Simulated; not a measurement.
## Electronic structure of GdGa3Cu (amorphous cell) in real space

The calculation's input:

```
crystal:
  lattice:
    - [6.4639733895, 0.0, 0.0]
    - [0.0, 6.4639733895, 0.0]
    - [0.0, 0.0, 6.4639733895]
  atoms:
    - { symbol: Cu, position: [0.2866101628, 0.8161275615, 0.5343129654] }
    - { symbol: Cu, position: [0.6721118718, 0.2807872409, 0.2291441962] }
    - { symbol: Cu, position: [0.8932822845, 0.2375333162, 0.5399360784] }
    - { symbol: Ga, position: [0.2953543181, 0.7766576117, 0.9704889528] }
    - { symbol: Ga, position: [0.9064805228, 0.2726312569, 0.9326951501] }
    - { symbol: Ga, position: [0.6395890013, 0.5897950867, 0.9932482429] }
    - { symbol: Ga, position: [0.3628005079, 0.0941909883, 0.2572283347] }
    - { symbol: Ga, position: [0.5426574078, 0.5905861352, 0.3957790949] }
    - { symbol: Ga, position: [0.6257072562, 0.9970106136, -0.0446292902] }
    - { symbol: Ga, position: [0.0078581, 0.9351543643, 0.7509689747] }
    - { symbol: Ga, position: [0.842935057, 0.5937176342, 0.6512987667] }
    - { symbol: Ga, position: [0.623060099, 0.9825233553, 0.5443931664] }
    - { symbol: Gd, position: [0.0748475238, 0.4953635083, 0.2561506387], spin: 7.71 }
    - { symbol: Gd, position: [0.3382738598, 0.3013591675, 0.7231781555], spin: 7.77 }
    - { symbol: Gd, position: [-0.0375404935, 0.9217378881, 0.2558614371], spin: 7.64 }
basis:
  ecutwfc: 420
kpoints:
  mp_grid: { grid: [2, 2, 2] }
hamiltonian:
  xc: pbesol
scf:
  occupations: { method: gaussian, width: 0.05 }
  lower_state_search: "off"
  n_extra_bands: 105
output:
  forces: true
  stress: true
  eigenvalues: true
  populations: true
  hubbard: { sites: [{ species: Gd, l: f }] }
  dos: { projected: true, de: 0.05 }
  bader: true
  write_density: true
  write_potential: true
  elf: true
  volumetric_format: npy
magnetization:
  spin_polarized: true
checkpoint:
  read: start.run
  write: ck
  compress: false
  write_wavefunctions: false
  write_every: 100000
```

Launched as:

```sh
dft run input.yaml --threads 8 --pin off --max-ram 14336MiB --backend cpu --events-out ev --progress --plain --runs-dir out
```

Not relaxed (largest force 1.4 eV/Å); computed pressure about 3 GPa in this cell; spin-polarised.

The calculation used DFT PBEsol, scalar-relativistic, plane waves, PAW.

In a PAW calculation such maps are meaningful between the atoms, not at the nuclei.

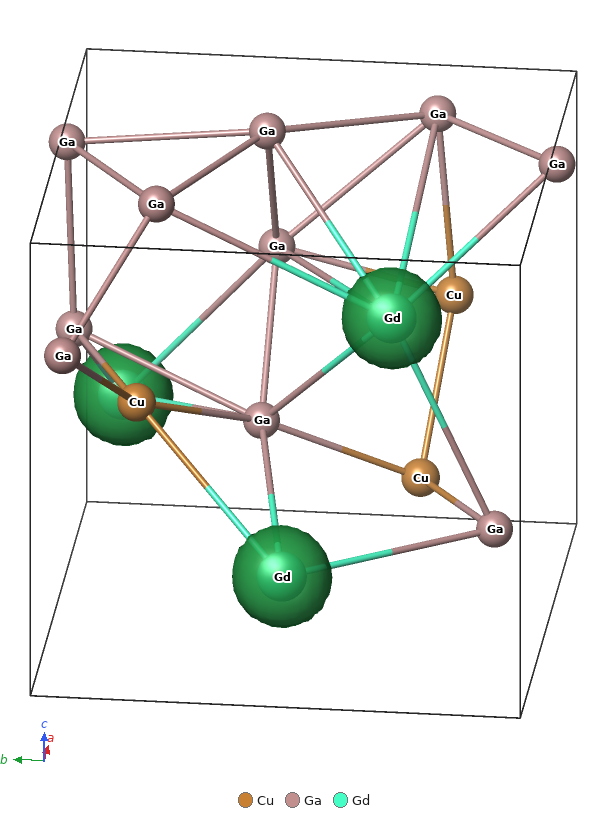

Figure 1. Isosurfaces of the spin density at +1.5 (green) and −1.5 e/Å³ (red), seen at an oblique angle. Sticks mark near contacts.

Q: Describe the spin distribution.

A: The spin density sits on Gd: +6.9 μB (×3) in one cell of 15 atoms: parallel moments (a ferromagnetic arrangement) in this solution. The cell of the calculation (15 atoms) carries 21.5 μB of net spin moment. Only one sign reaches the isovalue.

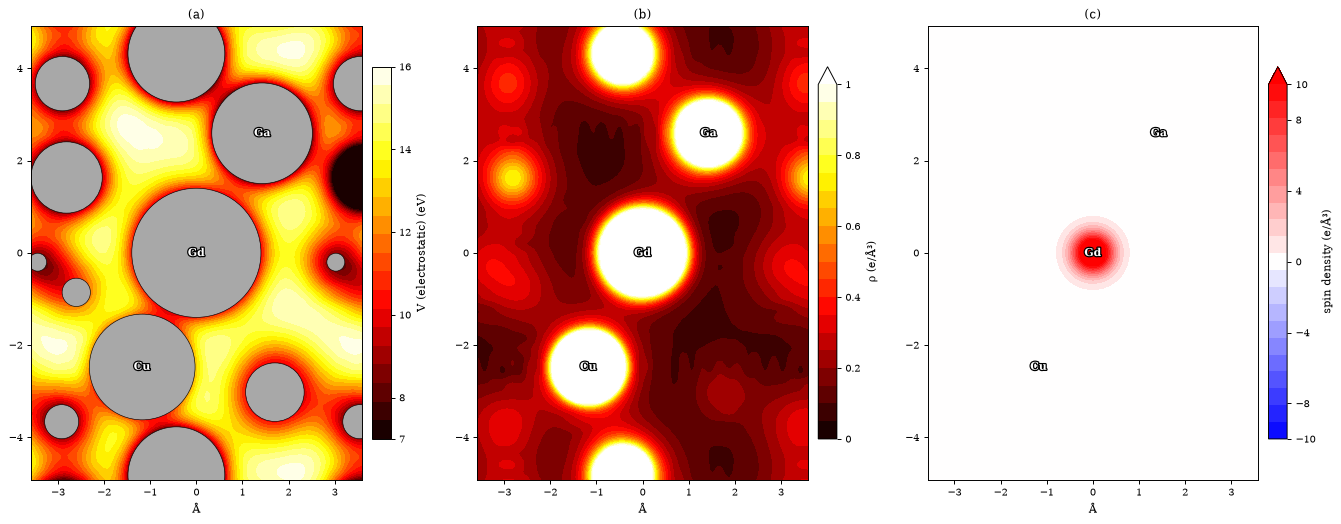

Figure 2. (a) electrostatic potential (local pseudopotential plus Hartree) felt by an electron; (b) valence pseudo-density; (c) magnetisation density (up minus down) on the (011) plane of the calculation cell. Grey discs cover the atomic cores in the potential map.

Q: Interpret the plot.

A:
- Atoms in the plane: Cu, Ga and Gd.
- Atoms just off the plane (Ga, 0.3 Å away) can leave unmarked features too.
- Gd–Cu (2.74 Å): ρ is about 0.27 e/Å³ halfway.
- Between the atoms the lowest density in this plane is 0.07 e/Å³.
- Outside the cores the potential energy rises away from the atoms and is highest about 1.9 Å from the nearest atoms; its zero is arbitrary.

Q: How much charge does the calculation move between the atoms?

A: Electrons move from Gd towards Cu and Ga. Bader charges: Cu −0.57 to −0.40, Ga −0.30 to −0.12 and Gd +1.07 to +1.35 e.

Q: Does the calculation give a band gap?

A: It is gapless in this calculation (a metal or semimetal).

Run time: the PBEsol single point behind this (15 atoms in its input) needed 46 s of wall time on 8 threads of Arm Neoverse V1, with a peak memory of 2.2 GiB. The host was shared, and the program was a development build.
